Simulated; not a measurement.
Geometry relaxation, with input and output: SiH$_{4}$Br

SiH$_{4}$Br, multiplicity 2, computed with UKS PBE0-D4/def2-TZVP.

The geometry is a transition state displaced along its imaginary mode. The reaction was set up to form H1–Si3 and to break H1–Br2 (atoms counted from 1 in the order of the input); sticks are drawn by distance alone. Figures and captions count atoms from 1; the log counts them from 0 in places.

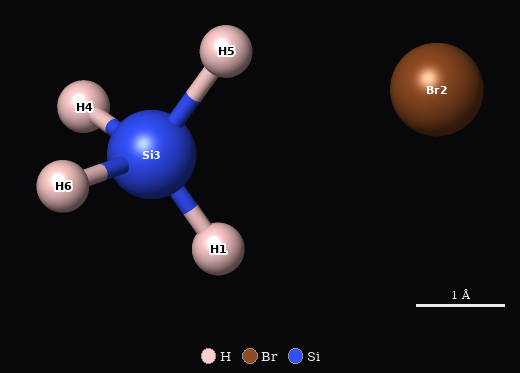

The structure as given in the input (ball-and-stick view, seen at a tilt; atoms are numbered from 1 in the order of the input). Bond lengths as drawn: H–Si 1.33 to 1.56 Å.

### Results in brief

- outcome: converged
- total energy: −77976.3609 eV
- mean-field energy: −77976.2932 eV
- dispersion energy: −0.0677 eV
- ⟨S²⟩: 0.755
- SCF solution under orbital rotations: stable
- largest force (length of the vector) at the end: 0.001 eV/Å
- dipole moment: 2.63 D
- hardware: 4 threads of AMD EPYC, 31 GiB of memory available, shared host
- wall time: 9 s (CPU time 31 s)
- peak memory: 0.29 GiB

### Input file
```yaml
crystal:
  periodic: [false, false, false]
  atoms:
    - {symbol: H, position_ang: [-0.005138, 0.593311, -1.184764]}
    - {symbol: Br, position_ang: [0.803140, -2.513038, -1.059251]}
    - {symbol: Si, position_ang: [-0.125882, 0.526130, 0.141806]}
    - {symbol: H, position_ang: [0.774533, 1.447287, 0.948276]}
    - {symbol: H, position_ang: [0.104913, -0.928859, 0.657616]}
    - {symbol: H, position_ang: [-1.551566, 0.875169, 0.496217]}
basis:
  gaussian: {orbitals: def2-TZVP}
magnetization: {spin_polarized: true, initial_magnetization: 1}
hamiltonian: {xc: pbe0, dispersion: d4}
relax: {f_tol: 0.005, max_steps: 200}
```

Launched with:
```bash
dft run in.yaml --threads 4 --pin off --events-out ev --progress --plain --max-ram 9574MiB
```

### The program's output
```
Functional definition: PBE0
  name "PBE0"
  cite "Adamo & Barone, J. Chem. Phys. 110, 6158 (1999) doi:10.1063/1.478522"
  cite "Perdew, Burke & Ernzerhof, Phys. Rev. Lett. 77, 3865 (1996) doi:10.1103/PhysRevLett.77.3865"
  parent pbe
  parameter a = 0.25
  parameter kappa = 0.804
  parameter beta = 0.06672455060314922
  exchange = (1 - a)*pbe_x(kappa = kappa, mu = beta*pi^2/3) + a*exact_x
  correlation = pbe_c(beta = beta)
857 factors; their error is unknown
mean field evaluation 1: about -77975.0650 eV, gradient 7.5e0 eV
mean field evaluation 2: about -77975.3352 eV, gradient 3.5e0 eV
mean field evaluation 4: about -77975.4037 eV, gradient 2.6e-1 eV
mean field evaluation 8: about -77975.8798 eV, gradient 2.9e-1 eV
mean field evaluation 16: about -77975.8800 eV, gradient 6.0e-4 eV
mean field evaluation 32: about -77975.7645 eV, gradient 7.3e-1 eV
mean field -77975.87997960 eV, -2865.5607353007 hartree, gradient 2.7e-6 eV, S^2 0.753506; 4 other end points of the search recorded, 0 dependent functions left out
the calculation of the forces begins
reference -77975.88000880 eV, -2865.5607363737 hartree; 27, 26 occupied and 82, 83 virtual orbitals, 857 factors
relax step   1: F+E_penalty+E_count = -77975.94581124 eV  Δ(F+E_penalty+E_count) = +0.000e0 eV  max|allowed force component| = 4.405e0 eV/Å  Δτ_max = 0.0000 Å  (131 SCF iters, accepted)
these checks for a lower state are left out or cut short: starts, cluster_reference, orbital_swaps, neighbouring_geometries, increment
857 factors; their error is unknown
mean field -77976.15394970 eV, -2865.5708035159 hartree, gradient 7.4e-6 eV, S^2 0.753547; 0 other end points of the search recorded, 0 dependent functions left out
[... from here on the field's lines of each further geometry are left out, up to the last ...]
relax step   2: F+E_penalty+E_count = -77976.22075314 eV  Δ(F+E_penalty+E_count) = -2.749e-1 eV  max|allowed force component| = 1.403e0 eV/Å  Δτ_max = 0.0894 Å  (44 SCF iters, accepted)
relax step   3: F+E_penalty+E_count = -77976.28280661 eV  Δ(F+E_penalty+E_count) = -6.205e-2 eV  max|allowed force component| = 1.902e-1 eV/Å  Δτ_max = 0.0868 Å  (42 SCF iters, accepted)
relax step   4: F+E_penalty+E_count = -77976.28940431 eV  Δ(F+E_penalty+E_count) = -6.598e-3 eV  max|allowed force component| = 1.464e-1 eV/Å  Δτ_max = 0.0251 Å  (44 SCF iters, accepted)
relax step   5: F+E_penalty+E_count = -77976.32090212 eV  Δ(F+E_penalty+E_count) = -3.150e-2 eV  max|allowed force component| = 3.612e-1 eV/Å  Δτ_max = 0.1921 Å  (35 SCF iters, accepted)
relax step   6: F+E_penalty+E_count = -77976.34116999 eV  Δ(F+E_penalty+E_count) = -2.027e-2 eV  max|allowed force component| = 1.344e-1 eV/Å  Δτ_max = 0.1906 Å  (38 SCF iters, accepted)
relax step   7: F+E_penalty+E_count = -77976.35406243 eV  Δ(F+E_penalty+E_count) = -1.289e-2 eV  max|allowed force component| = 8.315e-2 eV/Å  Δτ_max = 0.1988 Å  (40 SCF iters, accepted)
relax step   8: F+E_penalty+E_count = -77976.35918172 eV  Δ(F+E_penalty+E_count) = -5.119e-3 eV  max|allowed force component| = 6.081e-2 eV/Å  Δτ_max = 0.0898 Å  (36 SCF iters, accepted)
relax step   9: F+E_penalty+E_count = -77976.36053476 eV  Δ(F+E_penalty+E_count) = -1.353e-3 eV  max|allowed force component| = 2.806e-2 eV/Å  Δτ_max = 0.0550 Å  (36 SCF iters, accepted)
relax step  10: F+E_penalty+E_count = -77976.36077432 eV  Δ(F+E_penalty+E_count) = -2.396e-4 eV  max|allowed force component| = 3.750e-2 eV/Å  Δτ_max = 0.0250 Å  (37 SCF iters, accepted)
relax step  11: F+E_penalty+E_count = -77976.36084533 eV  Δ(F+E_penalty+E_count) = -7.101e-5 eV  max|allowed force component| = 2.005e-2 eV/Å  Δτ_max = 0.0090 Å  (37 SCF iters, accepted)
relax step  12: F+E_penalty+E_count = -77976.36087150 eV  Δ(F+E_penalty+E_count) = -2.617e-5 eV  max|allowed force component| = 1.133e-2 eV/Å  Δτ_max = 0.0067 Å  (36 SCF iters, accepted)
the calculation of the forces begins
reference -77976.29317573 eV, -2865.5759199781 hartree; 27, 26 occupied and 82, 83 virtual orbitals, 857 factors
relax step  13: F+E_penalty+E_count = -77976.36088047 eV  Δ(F+E_penalty+E_count) = -8.968e-6 eV  max|allowed force component| = 7.212e-4 eV/Å  Δτ_max = 0.0024 Å  (35 SCF iters, accepted)
```

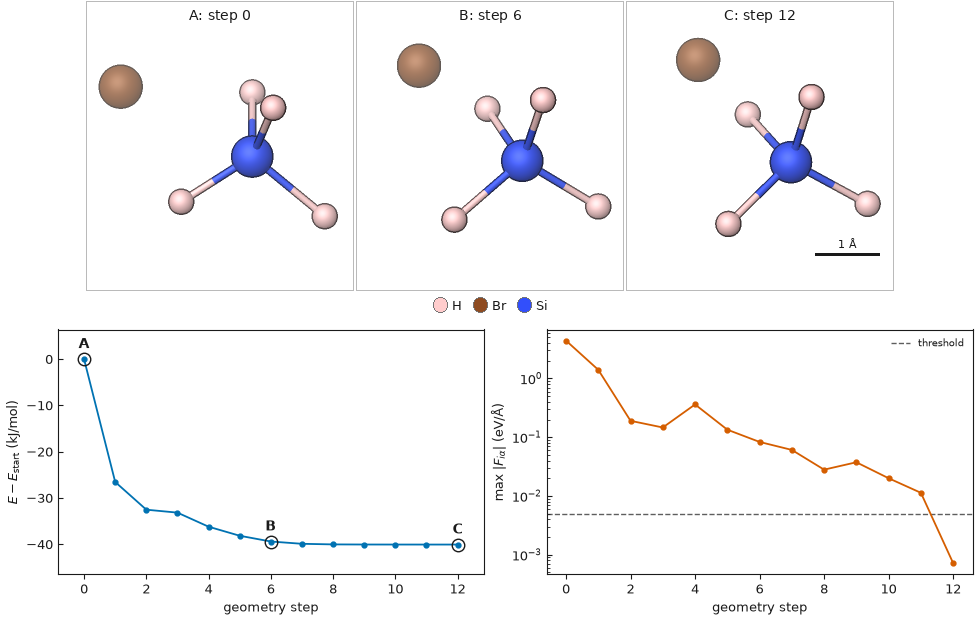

Frames of the relaxation (ball-and-stick view, seen at an oblique angle) above the curves, on which the letters mark them (the first geometry is step 0 here and step 1 in the log).

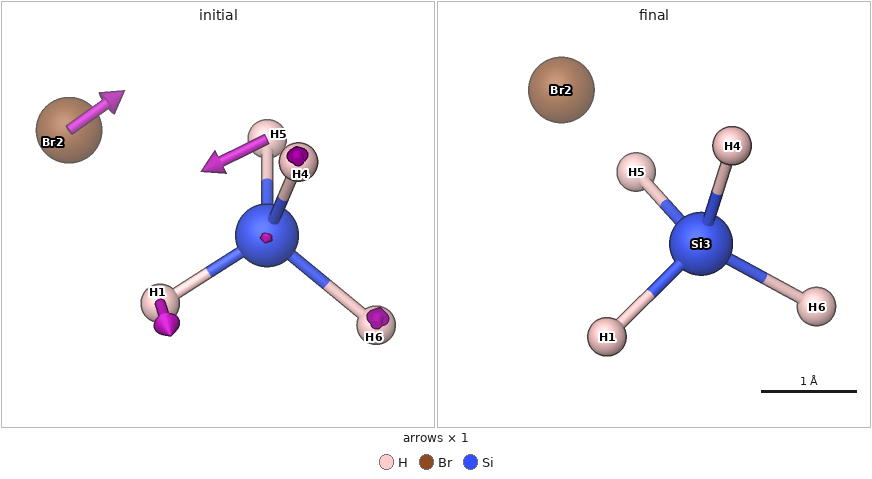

Before (left) and after (right) the relaxation, at one scale (ball-and-stick view, seen at an oblique angle). The pink arrows give the displacements, at true length. H5 moves most after the best rigid fit: 0.79 Å. Largest moves by element: H 0.79 Å, Br 0.74 Å, Si 0.10 Å. Among the contacts that change: H1–Si3 1.334 → 1.481 Å, Si3–H4 1.520 → 1.481 Å, Si3–H5 1.561 → 1.591 Å, Si3–H6 1.510 → 1.481 Å. Among the angles that change: H4–Si3–H6 107.1° → 112.1°, H1–Si3–H5 111.2° → 106.7°, H1–Si3–H4 116.3° → 112.1°. After 12 geometry steps the energy has fallen by 40.0 kJ/mol. Largest force component: 4.4 eV/Å at the start, 0.00072 eV/Å at the end. (Atoms are counted from 1 in the order of the input.)

```
857 factors; their error is unknown
mean field -77976.29314596 eV, -2865.5759188841 hartree, gradient 2.1e-5 eV, S^2 0.755318; 3 other end points of the search recorded, 0 dependent functions left out
the calculation of the forces begins
reference -77976.29317573 eV, -2865.5759199781 hartree; 27, 26 occupied and 82, 83 virtual orbitals, 857 factors
Total energy: -77976.36091024 eV, -2865.5784091755 hartree
Atom 0 at    -0.068946     1.207957    -1.281414 Å, force    -0.000023     0.000010     0.000099 eV/Å
Atom 1 at     0.704230    -2.685441    -0.292993 Å, force     0.000100    -0.000607     0.000069 eV/Å
Atom 2 at    -0.156542     0.597051     0.065048 Å, force    -0.000083     0.000360    -0.000642 eV/Å
Atom 3 at     0.815309     1.192917     1.010655 Å, force     0.000657     0.000331     0.000505 eV/Å
Atom 4 at     0.244093    -0.933981    -0.099676 Å, force     0.000071    -0.000004    -0.000214 eV/Å
Atom 5 at    -1.538143     0.621498     0.598280 Å, force    -0.000721    -0.000090     0.000183 eV/Å
Dipole moment:    -0.138014     0.526262     0.057438 e Å
```

### Trajectory as extended XYZ (Å, eV, eV/Å), 13 frames, from step=1 to step=13
```
6
Properties=species:S:1:pos:R:3:forces:R:3 step=1 energy=-77975.94581
H    -0.0051    0.5933   -1.1848    0.5921   0.2672  -3.6499
Br    0.8031   -2.5130   -1.0593   -0.0563   0.1228   0.1663
Si   -0.1259    0.5261    0.1418   -0.7063  -0.3466   4.4052
H     0.7745    1.4473    0.9483   -0.1962  -0.4109  -0.4748
H     0.1049   -0.9289    0.6576    0.0095   0.5363  -0.4031
H    -1.5516    0.8752    0.4962    0.3571  -0.1688  -0.0436
6
Properties=species:S:1:pos:R:3:forces:R:3 step=2 energy=-77976.22075
H     0.0562    0.6320   -1.2370    0.1384   0.1289  -1.2066
Br    0.7761   -2.4612   -1.0029   -0.0449   0.0807   0.1434
Si   -0.1632    0.5190    0.1615   -0.1209  -0.1025   1.4031
H     0.7929    1.3858    0.9131   -0.1365  -0.0606  -0.0724
H     0.1161   -0.8997    0.6375    0.0054  -0.0236  -0.2138
H    -1.5780    0.8240    0.5278    0.1586  -0.0229  -0.0536
6
Properties=species:S:1:pos:R:3:forces:R:3 step=3 energy=-77976.28281
H     0.0547    0.7049   -1.2843   -0.0293  -0.0274   0.0024
Br    0.7520   -2.4688   -0.9242   -0.0341   0.0607   0.1152
Si   -0.1538    0.5104    0.1667    0.0180   0.1903  -0.0373
H     0.7727    1.3826    0.9289    0.0318  -0.0486   0.0419
H     0.1310   -0.9246    0.5662    0.0707  -0.1443  -0.1212
H    -1.5566    0.7956    0.5466   -0.0571  -0.0306  -0.0010
6
Properties=species:S:1:pos:R:3:forces:R:3 step=4 energy=-77976.28940
H     0.0518    0.7166   -1.2851   -0.0269  -0.0108  -0.0033
Br    0.7483   -2.4768   -0.9060   -0.0345   0.0648   0.1132
Si   -0.1540    0.5158    0.1650    0.0220   0.1464  -0.0509
H     0.7727    1.3801    0.9347    0.0346  -0.0399   0.0438
H     0.1387   -0.9266    0.5424    0.0629  -0.1318  -0.1075
H    -1.5574    0.7909    0.5489   -0.0582  -0.0287   0.0047
6
Properties=species:S:1:pos:R:3:forces:R:3 step=5 energy=-77976.32090
H     0.0309    0.8001   -1.3101   -0.0055   0.0077   0.0340
Br    0.6977   -2.4162   -0.7309    0.0506  -0.1865  -0.0453
Si   -0.1471    0.5225    0.1316   -0.0885   0.3612   0.0129
H     0.7846    1.3255    0.9633    0.0122  -0.0348  -0.0181
H     0.1863   -0.9657    0.3860    0.0239  -0.1112   0.0320
H    -1.5524    0.7338    0.5600    0.0072  -0.0364  -0.0156
6
Properties=species:S:1:pos:R:3:forces:R:3 step=6 energy=-77976.34117
H     0.0030    0.9418   -1.3135   -0.0171  -0.0317   0.0861
Br    0.7147   -2.5818   -0.6380   -0.0253   0.0702   0.0629
Si   -0.1552    0.5702    0.1138    0.0144  -0.1098   0.0743
H     0.7885    1.3128    0.9883   -0.0369  -0.0108  -0.0439
H     0.2086   -0.9518    0.2690    0.0008   0.0696  -0.1344
H    -1.5595    0.7088    0.5804    0.0642   0.0124  -0.0450
6
Properties=species:S:1:pos:R:3:forces:R:3 step=7 energy=-77976.35406
H    -0.0359    1.0817   -1.2929   -0.0027  -0.0082   0.0036
Br    0.7243   -2.6820   -0.4751   -0.0250   0.0831   0.0345
Si   -0.1574    0.5857    0.0969   -0.0108   0.0321  -0.0210
H     0.7948    1.2666    1.0044    0.0168  -0.0145   0.0129
H     0.2237   -0.9340    0.0715    0.0245  -0.0751  -0.0303
H    -1.5495    0.6819    0.5951   -0.0028  -0.0175   0.0002
6
Properties=species:S:1:pos:R:3:forces:R:3 step=8 energy=-77976.35918
H    -0.0506    1.1416   -1.2962   -0.0070  -0.0126   0.0608
Br    0.7130   -2.6795   -0.3860   -0.0109   0.0364   0.0147
Si   -0.1574    0.5958    0.0793    0.0042  -0.0076  -0.0018
H     0.8062    1.2289    1.0121   -0.0159  -0.0024  -0.0287
H     0.2339   -0.9361   -0.0084    0.0112  -0.0231  -0.0256
H    -1.5450    0.6492    0.5992    0.0184   0.0095  -0.0194
6
Properties=species:S:1:pos:R:3:forces:R:3 step=9 energy=-77976.36053
H    -0.0616    1.1802   -1.2854    0.0009  -0.0176   0.0152
Br    0.7072   -2.6793   -0.3313    0.0008  -0.0043   0.0028
Si   -0.1571    0.5939    0.0725    0.0024   0.0281  -0.0126
H     0.8115    1.2113    1.0093   -0.0088  -0.0164  -0.0041
H     0.2427   -0.9437   -0.0618   -0.0075   0.0225  -0.0023
H    -1.5426    0.6376    0.5965    0.0123  -0.0123   0.0010
6
Properties=species:S:1:pos:R:3:forces:R:3 step=10 energy=-77976.36077
H    -0.0652    1.1940   -1.2841   -0.0017   0.0102  -0.0001
Br    0.7049   -2.6806   -0.3078   -0.0003   0.0001   0.0013
Si   -0.1572    0.5986    0.0686    0.0080  -0.0375  -0.0087
H     0.8145    1.1992    1.0111   -0.0008   0.0051   0.0018
H     0.2430   -0.9375   -0.0859   -0.0038   0.0168   0.0037
H    -1.5401    0.6263    0.5981   -0.0015   0.0054   0.0021
6
Properties=species:S:1:pos:R:3:forces:R:3 step=11 energy=-77976.36085
H    -0.0673    1.2026   -1.2831    0.0000   0.0018  -0.0029
Br    0.7048   -2.6835   -0.3005   -0.0003   0.0003   0.0009
Si   -0.1567    0.5977    0.0657    0.0022  -0.0200   0.0063
H     0.8141    1.1957    1.0107    0.0050   0.0042   0.0007
H     0.2434   -0.9365   -0.0915   -0.0019   0.0118  -0.0032
H    -1.5383    0.6240    0.5985   -0.0050   0.0019  -0.0018
6
Properties=species:S:1:pos:R:3:forces:R:3 step=12 energy=-77976.36087
H    -0.0684    1.2064   -1.2818   -0.0004  -0.0007   0.0017
Br    0.7043   -2.6839   -0.2949    0.0014  -0.0057  -0.0003
Si   -0.1565    0.5967    0.0652   -0.0030   0.0113   0.0049
H     0.8155    1.1932    1.0107   -0.0028  -0.0013  -0.0029
H     0.2437   -0.9341   -0.0977    0.0012  -0.0041  -0.0015
H    -1.5384    0.6218    0.5984    0.0035   0.0004  -0.0019
6
Properties=species:S:1:pos:R:3:forces:R:3 step=13 energy=-77976.36088
H    -0.0689    1.2080   -1.2814    0.0000   0.0000   0.0001
Br    0.7042   -2.6854   -0.2930    0.0001  -0.0006   0.0001
Si   -0.1565    0.5971    0.0650   -0.0001   0.0004  -0.0006
H     0.8153    1.1929    1.0107    0.0007   0.0003   0.0005
H     0.2441   -0.9340   -0.0997    0.0001   0.0000  -0.0002
H    -1.5381    0.6215    0.5983   -0.0007  -0.0001   0.0002
```
